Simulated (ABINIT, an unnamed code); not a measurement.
## SnAs: vibrational entropy S against temperature, fitted and tested on a withheld row

The database entry behind the starting cell differs from later determinations by our own check (an axis about 0.7 % short against later determinations), so it need not match the best structure at ambient conditions.

System: SnAs, 1 Sn and 1 As in the cell, space group Fm-3m. Cell as run: a = 4.045, b = 4.045, c = 4.045 Å, angles 60.0, 60.0, 60.0°, 2 atoms.

Method: DFT PBEsol, scalar-relativistic, plane waves, PseudoDojo norm-conserving pseudopotentials (ABINIT 10.8.3). Settings shared by all rows: cutoff 38 Ha, 8×8×8 k-mesh, nonlocal form Legendre, Gaussian occupations, smearing width 0.01 Ha, 2×2×2 q-mesh, DOS mesh 14×14×14. The base run prints -0.81 GPa, mostly the error of a finite basis; the relaxation, with a smoothed and higher cutoff, had brought the cell to rest. ABINIT PseudoDojo and the unnamed code, library NC differ by 0.7 cm⁻¹ in the root mean square and by 1.1 cm⁻¹ at most, 0.7 % of the highest mode compared (acoustic modes at Γ left out; ABINIT's values are those before the sum rule); the two use different potentials, and the cell was not relaxed for the second set. These are harmonic frequencies at zero temperature: anharmonic shifts and linewidths and thermal expansion are left out. The cutoff lies under the value recommended for these files.

Harmonic thermodynamic functions per atom, summed over the density of states scaled to three modes an atom; melting is ignored.

The table, with one value held back:

| temperature (K) | vibrational entropy S (J/mol-atom/K) |
| --- | --- |
| 0 | 0.00 |
| 50 | 5.89 |
| 100 | 17.49 |
| 200 | 32.99 |
| 300 | 42.75 |
| 400 | 49.80 |
| 500 | 55.30 |
| 600 | 59.82 |
| 700 | ? |
| 800 | 66.96 |
| 900 | 69.89 |
| 1000 | 72.52 |

Fit the rows given and predict the vibrational entropy S at temperature = 700 K.

**Law.** At high temperature the harmonic entropy is S = 3R [ln(T/θ₀) + 1] + b/T², with kθ₀ the geometric mean of ħω, so S − 3R ln T is a straight line in 1/T² (3R = 24.943 J/(mol K), T in K). Only rows from 300 K up are used. In symbols, S − 3R ln T = c0 + c1 (10⁴/T²), with vibrational entropy S in J/mol-atom/K.

**Fit.** Least squares on 7 rows: the means are 0.0399084 for 10⁴/T² and -99.7098 for S − 3R ln T; the sums about the means are Sxx = 0.00797109 and Sxy = 0.0210667. So c1 = Sxy/Sxx = 2.6429 and c0 = -99.7098 − c1 × 0.0399084 = -99.8153.

| temperature (K) | 10⁴/T² | S − 3R ln T | computed | fit | computed − fit |
| --- | --- | --- | --- | --- | --- |
| 300 | 0.11111 | -99.5217 | 42.75 | 42.750 | 0.000 |
| 400 | 0.0625 | -99.6475 | 49.80 | 49.797 | 0.003 |
| 500 | 0.04 | -99.7135 | 55.30 | 55.304 | -0.004 |
| 600 | 0.027778 | -99.7412 | 59.82 | 59.819 | 0.001 |
| 800 | 0.015625 | -99.7769 | 66.96 | 66.963 | -0.003 |
| 900 | 0.012346 | -99.7849 | 69.89 | 69.892 | -0.002 |
| 1000 | 0.01 | -99.7829 | 72.52 | 72.514 | 0.006 |

The intercept is 3R (1 − ln θ₀), so θ₀ = exp(1 − c0/3R) = 149 K, or 103 cm⁻¹.

**Prediction.** At temperature = 700 K, 10⁴/T² = 0.020408, the fit gives S − 3R ln T = -99.7614, so the law predicts 63.645 J/mol-atom/K. The computed value is 63.64 J/mol-atom/K, within one unit of its last digit of the prediction. The row lies between fitted rows, so this is an interpolation.

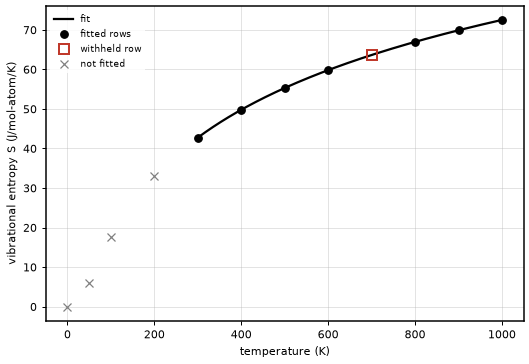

The rows, the fitted law and the withheld row.

Wall times in the study that this comes from, which may hold more runs than are used here (ABINIT, PBEsol, SnAs, 2 atoms, k-mesh 8×8×8, cutoff 38 Ha), on shared hosts:

| run | q-mesh | hardware | wall time |
| --- | --- | --- | --- |
| single point | – | 16 MPI ranks of Arm Neoverse V1 | 12 s |
| phonons by linear response | 2×2×2 | 16 MPI ranks of Arm Neoverse V1 | 8.7 min |
| phonon density of states | 2×2×2 | 1 thread of Arm Neoverse V1 | 0.6 s |

Each time is that of one step. Some steps read the files of earlier runs, which need not all be listed here.

[Hosts, paths, dates, database ids (printed as entryN), source tags and the programs' standing remarks are cut or masked in the printed files.]
